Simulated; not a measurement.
System: GdIn5Rh, space group P4/mmm.

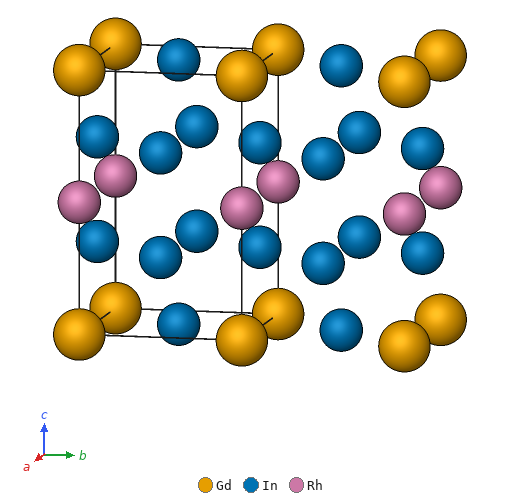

The structure (gadolinium orange, indium blue, rhodium pink). 1×2×1 cells are drawn. Some periodic images of atoms are drawn too.

```cif
data_structure
_symmetry_space_group_name_H-M 'P 1'
_symmetry_Int_Tables_number 1
_cell_length_a 4.6459
_cell_length_b 4.6459
_cell_length_c 7.4723
_cell_angle_alpha 90.000
_cell_angle_beta 90.000
_cell_angle_gamma 90.000
_cell_volume 161.28
loop_
_atom_site_label
_atom_site_type_symbol
_atom_site_fract_x
_atom_site_fract_y
_atom_site_fract_z
_atom_site_occupancy
Gd1 Gd 0.00000 0.00000 0.00000 1
In2 In 0.00000 0.50000 0.30213 1
In3 In 0.00000 0.50000 0.69787 1
In4 In 0.50000 0.00000 0.30213 1
In5 In 0.50000 0.00000 0.69787 1
In6 In 0.50000 0.50000 0.00000 1
Rh7 Rh 0.00000 0.00000 0.50000 1
```

Method: PBEsol with U = 6 eV on Gd f; plane-wave spin-polarised DFT, collinear, default PAW files, self-consistent single point. Run with cutoff 420 eV, 8×8×6 k-mesh, Fermi-Dirac occupations, smearing width 0.15 eV, search for lower states off, initial order ferro +, supercell matrix ([1, 0, 0], [0, 1, 0], [0, 0, 1]), start orbitals atoms, starting moments 7 0 0 0 0 0 0 μB. The run is spin-polarised. Functional: PBEsol with U = 6 eV on Gd f. The cell is a computed entry of a database, at its computed volume; whether it is the phase that this substance takes at low temperature was not checked, so the results belong to this structure alone. The program's own search for lower states was off in the run that this rests on. The 4f shell is half filled, so it carries no orbital moment to first order.

Q: What does the calculation give for the site moment?

By Hund's rule a half-filled 4f shell holds seven parallel spins, so Gd carries about 7 μB. The site moments add up to 7.06 μB, near the cell's 7.12 μB; the rest lies between the atoms. Symmetry leaves 4 kinds of site among the 7 atoms, and equivalent atoms carry values of equal size. Of the site moment by atom, the largest in size is 7.13 μB, on Gd1.

Site moment by atom:

```tsv
atom	site moment (μB)
Gd1	7.13
In2	-0.01
In3	-0.01
In4	-0.01
In5	-0.01
In6	-0.02
Rh7	-0.02
```

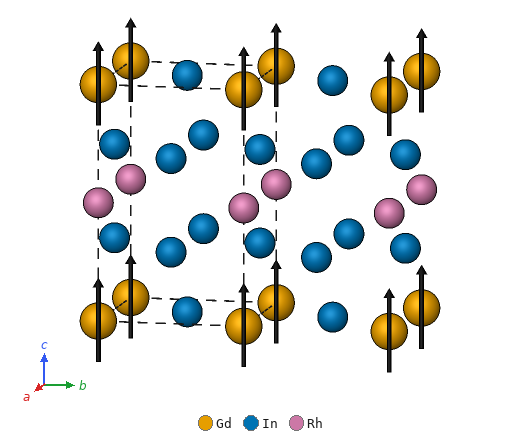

Site moment as arrows, the longest 7.13 μB. Up and down stand for the sign. Arrows give size and sign along the axis of quantisation, drawn up and down the page. 1×2×1 cells are drawn.

The run (SCF, PBEsol+U, spin-polarised, GdIn5Rh, 7 atoms, k-mesh 8×8×6, cutoff 420 eV) took 50 s on 4 threads of Arm Neoverse V2, shared host.

[Logs and program files are shortened in this print: banners, set-up blocks, solver, clock and traceback lines can be left out without a mark of their own.]

[Logs are printed without paths, hosts, clocks, repeated set-up lines and the standing remarks that a program may print on its own settings, such as how far it seeks lower states.]

[Hosts, paths, dates, database ids (printed as entryN), source tags and the programs' standing remarks are cut or masked in the printed files.]

[Where a cell is said to come from a database of computed structures, the database is the Materials Project.]
